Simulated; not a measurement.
**Geometry relaxation, with input and output: HfO₂ (part 1 of 2)**

System: HfO₂ (P1, 24 atoms in the cell).
Method: DFT PBE, scalar-relativistic, plane waves, PAW, no spin polarisation.

The structure derives from a Materials Project entry. It belongs to a series of runs on one base structure; here: the perfect supercell shaken and relaxed.

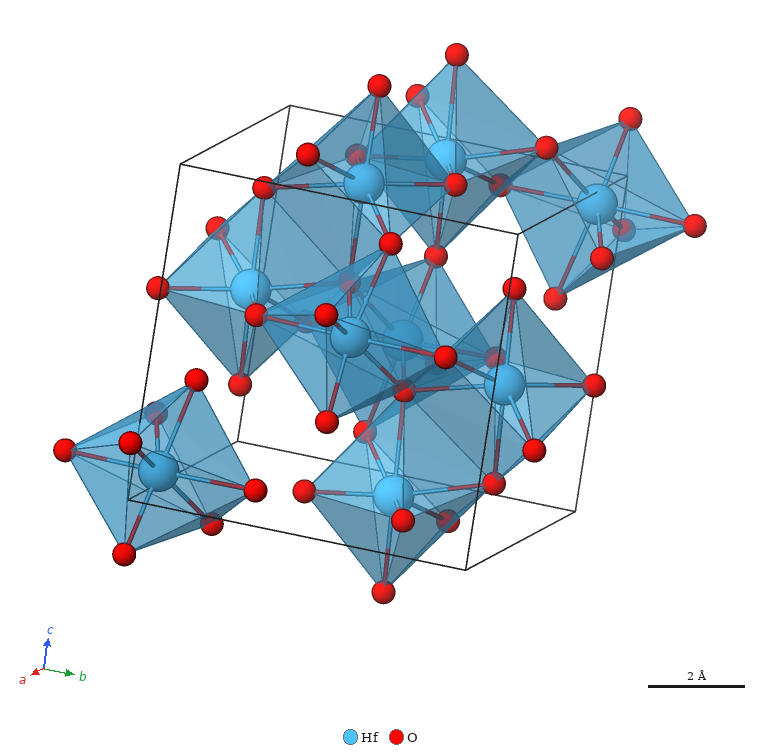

Fig. 1: The starting structure (polyhedral view of the cell of the calculation, seen slightly off an axis; polyhedra are completed across the faces of the cell).

The input
```yaml
crystal:
  lattice:
    - [4.2678165505, 0.0, 5.2715618527]
    - [-5.1609167955, 5.2121152647, 0.0053389046]
    - [-5.1609167955, -5.2121152647, 0.0053389046]
  atoms:
    - { symbol: Hf, position: [0.7066095529, 0.943917445, 0.4895568376] }
    - { symbol: Hf, position: [0.6968314009, 0.4481399124, 0.9834249081] }
    - { symbol: Hf, position: [0.7842978708, 0.0135663987, 0.0507837953] }
    - { symbol: Hf, position: [0.7922391482, 0.5054973825, 0.5542045135] }
    - { symbol: Hf, position: [0.2940068258, 0.5570444194, 0.0059963797] }
    - { symbol: Hf, position: [0.2868602609, 0.0528151382, 0.5131633476] }
    - { symbol: Hf, position: [0.1973215134, 0.4853140407, 0.4365682709] }
    - { symbol: Hf, position: [0.2085266584, 0.9853504232, 0.948655205] }
    - { symbol: O, position: [0.9835653359, 0.1384729649, 0.3826492827] }
    - { symbol: O, position: [0.9815963495, 0.6339503636, 0.8917209581] }
    - { symbol: O, position: [0.5240523003, 0.6068842377, 0.3687178222] }
    - { symbol: O, position: [0.5252423445, 0.1145548296, 0.8697139951] }
    - { symbol: O, position: [0.0100327011, 0.3646456387, 0.1062605332] }
    - { symbol: O, position: [0.0159910193, 0.8517668217, 0.6059095853] }
    - { symbol: O, position: [0.479134036, 0.8923979225, 0.1445160466] }
    - { symbol: O, position: [0.4832950688, 0.3879945525, 0.6383307681] }
    - { symbol: O, position: [0.351667651, 0.805187699, 0.476608024] }
    - { symbol: O, position: [0.347289549, 0.314665904, 0.9772607566] }
    - { symbol: O, position: [0.1535330893, 0.5304165193, 0.6884153107] }
    - { symbol: O, position: [0.1616085559, 0.0285077555, 0.2032040695] }
    - { symbol: O, position: [0.6523962821, 0.6980720402, 0.023818766] }
    - { symbol: O, position: [0.6605320198, 0.1880439938, 0.5300714418] }
    - { symbol: O, position: [0.8529267951, 0.9716251736, 0.8063904543] }
    - { symbol: O, position: [0.8609083651, 0.4959805265, 0.3115979946] }
basis:
  ecutwfc: 420
  xc_grid: 2
kpoints:
  mp_grid: { grid: [2, 2, 2], shift: [0.5, 0.5, 0.5] }
hamiltonian:
  xc: pbe
scf:
  occupations: { method: gaussian, width: 0.02 }
output:
  forces: true
  stress: false
  eigenvalues: true
relax:
  adjacent_minimum: "off"
  f_tol: 0.03
  max_steps: 25
```

Run as:
```bash
dft run input.yaml --threads 8 --pin off --max-ram 16384MiB --backend cpu --events-out ev --progress --plain --runs-dir out
```

Output
```
Engine: dft, aarch64-unknown-linux-gnu
Pseudopotentials: kind: paw
Pseudopotential: Hf, paw, valence charge 26, recommended cutoff 420 eV (normal), Hf.paw
Pseudopotential: O, paw, valence charge 6, recommended cutoff 420 eV (normal), O.paw
Functional definition: PBE
  parameter kappa = 0.804
  parameter beta = 0.06672455060314922
  exchange = pbe_x(kappa = kappa, mu = beta*pi^2/3)
  correlation = pbe_c(beta = beta)
Crystal: 24 atoms, lattice volume = 283.840 Å³
Basis set: ecut = 420 eV, 5549 PW (Γ), exchange–correlation on 96×100×100 points (8 copies of the dense FFT grid, shifted against one another)
Bands: 183, of which v1, the nominal top of the filled ones, is band 152 counted from 1 (151 counted from 0)
Symmetry: 1 space group operations
Space group: P1 (ITA 1), of the structure as read, at distance tolerance 6.6e-5 Å
k-points: 4 of 8 (time reversal used)
Non-local potential: Hf, projectors of the file, l = 0: 3, l = 1: 2, l = 2: 2, l = 3: 3
Non-local potential: O, projectors of the file, l = 0: 2, l = 1: 2, l = 2: 1
PAW form: soft (Blöchl's): semilocal exchange-correlation on the pseudo side does not see the compensation charge
PAW one-centre angular grid: Hf, 590 points (default); XC on 64 Gauss nodes
PAW one-centre angular grid: O, 110 points (default); XC on 64 Gauss nodes
Initial density: superposition of atomic densities (neutral atoms: chi_scale 0, normalization atom), corrected by the library's trained network
Initial wavefunctions: pseudopotential atomic-orbital guess
Functional: x = pbe(κ = 0.804, μ = 0.2195149727645171), c = pbe(β = 0.06672455060314922)
SCF iter   1: F=—  HF=-134892.860515 eV  |F-HF|=—  |Δ(HF+E_count)|=         —  Δρ=2.99e-3  dr2=1.23e-2  ethr=1.77e-3  ⟨swp⟩=6.0  Hψ=2204  notcnv=0  defer=76
preconditioner: auto → Resta (q_TF=auto, 2.760 Å⁻¹)  ε∞=5.3  [insulator: Δε(μ)=4.347 eV  Ē_g=18.014 eV  σ=0.020 eV  W_gap=1.00  n_scr=104 (ndim 8)  ℏωp=37.4 eV  f_vac=0.084  D(μ)=0.00/eV (n_scr^D=0)  ε∞_Penn≈5.3]
SCF iter   2: F=—  HF=-134892.862677 eV  |F-HF|=—  |Δ(HF+E_count)|=   2.16e-3  Δρ=1.54e-3  dr2=2.53e-3  ethr=4.04e-6  ⟨swp⟩=2.0  Hψ=1345  notcnv=0  defer=103
SCF iter   3: F=—  HF=-134892.864118 eV  |F-HF|=—  |Δ(HF+E_count)|=   1.44e-3  Δρ=5.86e-4  dr2=6.64e-4  ethr=8.33e-7  ⟨swp⟩=2.0  Hψ=1079  notcnv=0  defer=103
SCF iter   4: F=—  HF=-134892.864414 eV  |F-HF|=—  |Δ(HF+E_count)|=   2.96e-4  Δρ=1.19e-4  dr2=3.90e-5  ethr=2.19e-7  ⟨swp⟩=2.0  Hψ=1109  notcnv=0  defer=103
iter 5 did not close the SCF: its close was put off for the readings that it lacked (scf_convergence_deferred on its scf_iter line)
SCF iter   5: F=-134892.864433 eV  HF=-134892.864436 eV  |F-HF|=3.29e-6  |Δ(HF+E_count)|=   2.26e-5  Δρ=5.46e-5  dr2=8.78e-6  ethr=1.28e-8  ⟨swp⟩=2.0  Hψ=1109  notcnv=0  defer=103
SCF iter   6: F=-134892.864436 eV  HF=-134892.864438 eV  |F-HF|=1.20e-6  |Δ(HF+E_count)|=   1.44e-6  Δρ=2.32e-5  dr2=1.41e-6  ethr=2.89e-9  ⟨swp⟩=9.0  Hψ=3475  notcnv=0
SCF 1 converged in 6 iterations: F = -134892.864436 eV  dr2 = 1.41e-6
  greatest PAW one-centre occupation: 0.999 electrons in one spin orbital (limit 2), on the Hf atom at site 1 (counted from 0), in its partial waves of l = 0
relax step   1: F+E_penalty+E_count = -134892.86443647 eV  Δ(F+E_penalty+E_count) = +0.000e0 eV  max|allowed force component| = 1.370e0 eV/Å  Δτ_max = 0.0000 Å  (6 SCF iters, dr2 threshold 2.25e-5 eV, accepted)
Initial density: handed on by an earlier stage of this run
Initial wavefunctions: those handed on with the density
iter 1 solved again at ethr=1.29e-4 eV; its pass at ethr=3.10e-3 eV (dr2=3.91e-1 eV) is discarded
SCF iter   1: F=—  HF=-134893.318952 eV  |F-HF|=—  |Δ(HF+E_count)|=         —  Δρ=1.69e-2  dr2=3.88e-1  ethr=1.29e-4  ⟨swp⟩=2.0  Hψ=2383  notcnv=0  defer=99
preconditioner: auto → Resta (q_TF=auto, 2.760 Å⁻¹)  ε∞=5.3  [insulator: Δε(μ)=4.162 eV  Ē_g=18.025 eV  σ=0.020 eV  W_gap=1.00  n_scr=104 (ndim 8)  ℏωp=37.4 eV  f_vac=0.085  D(μ)=0.00/eV (n_scr^D=0)  ε∞_Penn≈5.3]
SCF iter   2: F=—  HF=-134893.242923 eV  |F-HF|=—  |Δ(HF+E_count)|=   7.60e-2  Δρ=8.31e-3  dr2=7.66e-2  ethr=1.28e-4  ⟨swp⟩=3.0  Hψ=1244  notcnv=0  defer=99
SCF iter   3: F=—  HF=-134893.233256 eV  |F-HF|=—  |Δ(HF+E_count)|=   9.67e-3  Δρ=2.68e-3  dr2=1.21e-2  ethr=2.52e-5  ⟨swp⟩=2.5  Hψ=1288  notcnv=0  defer=99
SCF iter   4: F=—  HF=-134893.232084 eV  |F-HF|=—  |Δ(HF+E_count)|=   1.17e-3  Δρ=7.07e-4  dr2=1.34e-3  ethr=3.99e-6  ⟨swp⟩=2.0  Hψ=1159  notcnv=0  defer=99
SCF iter   5: F=—  HF=-134893.232247 eV  |F-HF|=—  |Δ(HF+E_count)|=   1.64e-4  Δρ=1.81e-4  dr2=1.24e-4  ethr=4.40e-7  ⟨swp⟩=2.0  Hψ=1042  notcnv=0  defer=99
SCF iter   6: F=-134893.232230 eV  HF=-134893.232263 eV  |F-HF|=3.30e-5  |Δ(HF+E_count)|=   1.60e-5  Δρ=9.91e-5  dr2=3.35e-5  ethr=3.29e-8  ⟨swp⟩=9.8  Hψ=3865  notcnv=0
SCF 2 converged in 6 iterations: F = -134893.232230 eV  dr2 = 3.35e-5
  greatest PAW one-centre occupation: 0.999 electrons in one spin orbital (limit 2), on the Hf atom at site 7 (counted from 0), in its partial waves of l = 0
relax step   2: F+E_penalty+E_count = -134893.23223037 eV  Δ(F+E_penalty+E_count) = -3.678e-1 eV  max|allowed force component| = 8.008e-1 eV/Å  Δτ_max = 0.1500 Å  (6 SCF iters, dr2 threshold 1.00e-4 eV, accepted)
SCF iter   1: F=—  HF=-134893.477996 eV  |F-HF|=—  |Δ(HF+E_count)|=         —  Δρ=1.00e-2  dr2=1.44e-1  ethr=3.64e-4  ⟨swp⟩=4.0  Hψ=1512  notcnv=0  defer=102
preconditioner: auto → Resta (q_TF=auto, 2.760 Å⁻¹)  ε∞=5.3  [insulator: Δε(μ)=4.311 eV  Ē_g=18.031 eV  σ=0.020 eV  W_gap=1.00  n_scr=104 (ndim 8)  ℏωp=37.4 eV  f_vac=0.083  D(μ)=0.00/eV (n_scr^D=0)  ε∞_Penn≈5.3]
SCF iter   2: F=—  HF=-134893.445364 eV  |F-HF|=—  |Δ(HF+E_count)|=   3.26e-2  Δρ=5.05e-3  dr2=3.26e-2  ethr=4.74e-5  ⟨swp⟩=2.0  Hψ=866  notcnv=0  defer=102
SCF iter   3: F=—  HF=-134893.438469 eV  |F-HF|=—  |Δ(HF+E_count)|=   6.89e-3  Δρ=1.23e-3  dr2=2.83e-3  ethr=1.07e-5  ⟨swp⟩=2.5  Hψ=1231  notcnv=0  defer=102
SCF iter   4: F=—  HF=-134893.438039 eV  |F-HF|=—  |Δ(HF+E_count)|=   4.30e-4  Δρ=3.91e-4  dr2=3.48e-4  ethr=9.32e-7  ⟨swp⟩=2.0  Hψ=1110  notcnv=0  defer=102
SCF iter   5: F=—  HF=-134893.438044 eV  |F-HF|=—  |Δ(HF+E_count)|=   4.68e-6  Δρ=1.12e-4  dr2=3.88e-5  ethr=1.32e-8  ⟨swp⟩=10.5  Hψ=3722  notcnv=0
SCF iter   6: F=-134893.438041 eV  HF=-134893.438053 eV  |F-HF|=1.18e-5  |Δ(HF+E_count)|=   9.17e-6  Δρ=5.96e-5  dr2=1.01e-5  ethr=1.28e-8  ⟨swp⟩=6.0  Hψ=2665  notcnv=0
SCF 3 converged in 6 iterations: F = -134893.438041 eV  dr2 = 1.01e-5
  greatest PAW one-centre occupation: 0.999 electrons in one spin orbital (limit 2), on the Hf atom at site 3 (counted from 0), in its partial waves of l = 0
relax step   3: F+E_penalty+E_count = -134893.43804126 eV  Δ(F+E_penalty+E_count) = -2.058e-1 eV  max|allowed force component| = 2.622e-2 eV/Å  Δτ_max = 0.0675 Å  (6 SCF iters, dr2 threshold 4.01e-5 eV, accepted)
iter 1 solved again at ethr=3.33e-9 eV; its pass at ethr=3.10e-3 eV (dr2=1.01e-5 eV) is discarded
SCF iter   1: F=—  HF=-134893.437897 eV  |F-HF|=—  |Δ(HF+E_count)|=         —  Δρ=5.98e-5  dr2=1.01e-5  ethr=3.33e-9  ⟨swp⟩=1.0  Hψ=1720  notcnv=0
preconditioner: auto → Resta (q_TF=auto, 2.760 Å⁻¹)  ε∞=5.3  [insulator: Δε(μ)=4.312 eV  Ē_g=18.025 eV  σ=0.020 eV  W_gap=1.00  n_scr=104 (ndim 8)  ℏωp=37.4 eV  f_vac=0.083  D(μ)=0.00/eV (n_scr^D=0)  ε∞_Penn≈5.3]
SCF iter   2: F=—  HF=-134893.438050 eV  |F-HF|=—  |Δ(HF+E_count)|=   1.53e-4  Δρ=2.61e-5  dr2=2.74e-6  ethr=3.33e-9  ⟨swp⟩=2.0  Hψ=1238  notcnv=0
SCF iter   3: F=—  HF=-134893.438050 eV  |F-HF|=—  |Δ(HF+E_count)|=   1.61e-7  Δρ=1.82e-5  dr2=1.52e-6  ethr=9.01e-10  ⟨swp⟩=3.0  Hψ=1451  notcnv=0
SCF iter   4: F=—  HF=-134893.438051 eV  |F-HF|=—  |Δ(HF+E_count)|=   8.77e-7  Δρ=8.43e-6  dr2=2.03e-7  ethr=5.00e-10  ⟨swp⟩=2.0  Hψ=1110  notcnv=0
SCF iter   5: F=-134893.438051 eV  HF=-134893.438051 eV  |F-HF|=9.60e-9  |Δ(HF+E_count)|=   1.66e-8  Δρ=2.12e-6  dr2=1.26e-8  ethr=3.29e-11  ⟨swp⟩=5.0  Hψ=2778  notcnv=0
SCF 4 converged in 5 iterations: F = -134893.438051 eV  dr2 = 1.26e-8
relax step   4: F+E_penalty+E_count = -134893.43805122 eV  Δ(F+E_penalty+E_count) = -9.954e-6 eV  max|allowed force component| = 2.588e-2 eV/Å  Δτ_max = 0.0000 Å  (5 SCF iters, accepted)
```

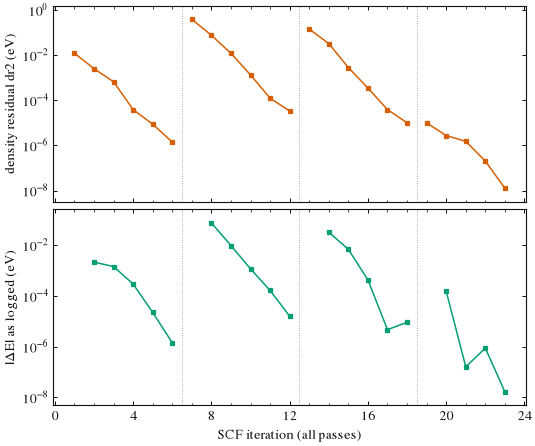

Fig. 2: Convergence of the self-consistent field: density residual dr2 and size of the energy change against the SCF iteration. The dotted lines part the SCF passes of the relaxation: geometry steps, rejected trials and re-solves on a re-selected basis. The passes take 6, 6, 6 and 5 iterations.

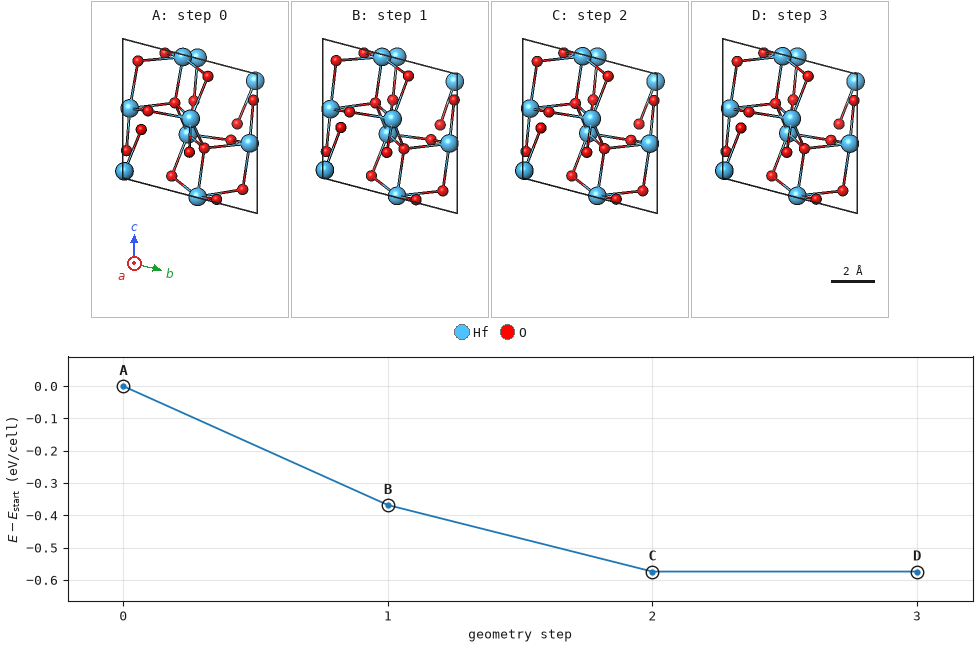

Fig. 3: Frames of the relaxation (ball-and-stick view of the cell of the calculation, along the a axis) above the curves, on which the letters mark them (the first geometry is step 0 here and step 1 in the log).

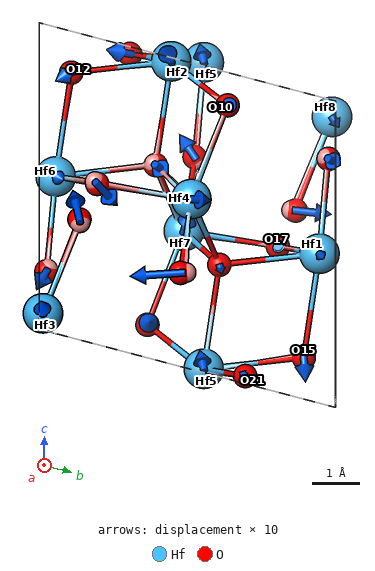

Fig. 4: Start (faint) and end (solid) with the displacements as blue arrows, magnified 10 times (ball-and-stick view of the cell of the calculation, along the a axis). The energy falls by 0.574 eV per cell of the calculation in 3 geometry steps. The largest force component goes from 1.4 to 0.026 eV/Å. The atom that moves furthest is O24 (0.12 Å). Largest moves by element: O 0.12 Å, Hf 0.08 Å. The cell stays as it was. Among the contacts that change: Hf1–O9 2.266 → 2.157 Å, Hf5–O13 2.261 → 2.156 Å, Hf3–O20 2.243 → 2.150 Å, Hf8–O18 2.138 → 2.053 Å. Among the angles that change: Hf3–O9–Hf6 105.9° → 101.5°, Hf1–O23–Hf3 141.5° → 145.6°, Hf2–O10–Hf5 112.2° → 108.3°. The space group (tolerance 0.01 Å) goes from P1 (No. 1) to P2_1/c (No. 14). (Atoms are counted from 1 in the order of the input.)

```
SCF converged after 5 iterations
Free energy (F): -134893.438051 eV
Harris-Foulkes:  -134893.438051 eV  (|F-HF|=9.60e-9)
Internal energy: -134893.438051 eV  (E = F + TS)
E sigma→0 (E₀):  -134893.438051 eV
Fermi energy:    15.810001 eV
--- Per-component energies (eV) ---
  E_band       = -131.777469
  E_kinetic    = 6167.115438
  E_local      = -49781.184041  (includes V_loc(G=0)·N_el)
  E_nonlocal   = -9176.851093
  E_hartree    = 22731.308445
  E_xc         = -3579.703596
  E_vxc        = -3634.835208  (∫ρ·V_xc dr)
  E_paw        = -57945.618736  (= ΣΔE_a)
  E_vpaw       = 10831.325259  (= ΣTr[D̂ρ^β])
  E_aug_tail   = 0.039718  (compensation charges beyond the density's cutoff)
  E_ewald      = -43308.544186
  E_smearing   = -0.000000  (= −TS)
  E_closure    = -0.000000  (closes the sum)
  Σ components = -134893.438051   (vs F -134893.438051, Δ=0.00e0)
--- Forces (eV/Å), atoms counted from 1 ---
  atom   1  Hf     0.01454535    -0.01913693     0.00977255
  atom   2  Hf    -0.01554657    -0.02578249     0.01036358
  atom   3  Hf    -0.00825491    -0.01336857     0.00350723
  atom   4  Hf     0.01607827    -0.00610588    -0.02038337
  atom   5  Hf    -0.02035627     0.00516692     0.00194058
  atom   6  Hf    -0.00621243     0.00829797    -0.02133567
  atom   7  Hf     0.00821281     0.02588029    -0.00498212
  atom   8  Hf    -0.00006294     0.01339604     0.01080935
  atom   9  O      0.00940581     0.00575042    -0.00732246
  atom  10  O     -0.00223712    -0.01211879    -0.00402608
  atom  11  O      0.00249290     0.01153415     0.01944164
  atom  12  O      0.00330710    -0.01901509     0.00305740
  atom  13  O      0.00356502    -0.00365791     0.01404240
  atom  14  O      0.01068199     0.00543407    -0.00356446
  atom  15  O     -0.00448868     0.00159151    -0.01413736
  atom  16  O      0.00449942     0.01823647    -0.00892923
  atom  17  O     -0.00415858    -0.02093872     0.00312861
  atom  18  O      0.00189500    -0.00592834    -0.02253778
  atom  19  O     -0.00389688     0.00586864     0.00696008
  atom  20  O     -0.02154092    -0.00788475     0.00086299
  atom  21  O      0.00347489     0.01632235     0.01315095
  atom  22  O     -0.00865681    -0.00304844     0.00932723
  atom  23  O      0.01004360     0.01368691    -0.00058705
  atom  24  O      0.00715028     0.00583608     0.00142039
  max |Σ_I F_I| component: 5.97e-5 eV/Å
--- Band table (eV) ---
  k-point 0: bands = ["-46.7649", "-46.7631", "-46.7626", "-46.7582", "-46.7563", "-46.7520", "-46.7512", "-46.7496", "-15.7317", "-15.7211", "-15.7206", "-15.6901", "-15.6527", "-15.6506", "-15.6503", "-15.6495", "-15.6031", "-15.5976", "-15.5917", "-15.5915", "-15.4836", "-15.4645", "-15.4576", "-15.4573", "-15.4246", "-15.4243", "-15.4003", "-15.3954", "-15.3764", "-15.3549", "-15.3547", "-15.3523", "-3.5234", "-3.4284", "-3.4265", "-3.3264", "-2.8853", "-2.8158", "-2.8137", "-2.7960",
      "-2.6204", "-2.5976", "-2.5948", "-2.4542", "-2.4057", "-2.3725", "-2.3536", "-2.3504", "3.3399", "3.3407", "3.3441", "3.3445", "3.3476", "3.3483", "3.3485", "3.3490", "3.3519", "3.3540", "3.3545", "3.3550", "3.3600", "3.3628", "3.3630", "3.3635", "3.3640", "3.3653", "3.3656", "3.3706", "3.3714", "3.3724", "3.3728", "3.3731", "3.3737", "3.3742", "3.3752", "3.3756", "3.3773", "3.3795", "3.3797", "3.3820",
      "3.3824", "3.3827", "3.3830", "3.3850", "3.3858", "3.3909", "3.3910", "3.3925", "3.3948", "3.3963", "3.3967", "3.3990", "3.4053", "3.4054", "3.4119", "3.4146", "3.4210", "3.4216", "3.4219", "3.4284", "3.4358", "3.4443", "3.4460", "3.4461", "8.8464", "8.8474", "8.9680", "9.0705", "9.3977", "9.4706", "9.5695", "9.5702", "9.6547", "9.7295", "9.7308", "9.7871", "9.8162", "10.0272", "10.0295", "10.4656",
      "10.4950", "10.5424", "10.5441", "10.6802", "10.8793", "10.9547", "10.9555", "11.0053", "11.4020", "11.4871", "11.6534", "11.6561", "11.8048", "11.8402", "11.8428", "11.9251", "11.9344", "12.3652", "12.3679", "12.3704", "12.4675", "12.6212", "12.6216", "12.7222", "12.7998", "12.8663", "12.8673", "12.9316", "13.0364", "13.0388", "13.1480", "13.2839", "18.1106", "18.2914", "18.4504", "18.4549", "18.9140", "18.9465", "19.0061", "19.0071",
      "19.5105", "19.5752", "19.6954", "19.6981", "19.8178", "19.8192", "19.9684", "20.1725", "20.1757", "20.1790", "20.2379", "20.6527", "21.1783", "21.3186", "21.3209", "21.3777", "21.3882", "21.4693", "21.4715", "22.0250", "22.0289", "22.0394", "22.2044"]
```

Run time: the PBE relaxation behind this (24 atoms in its input) took 24 s on 8 threads of Arm Neoverse V1, with a peak memory of 1.3 GiB. The host was shared, so the time is rough. The program was a development build.
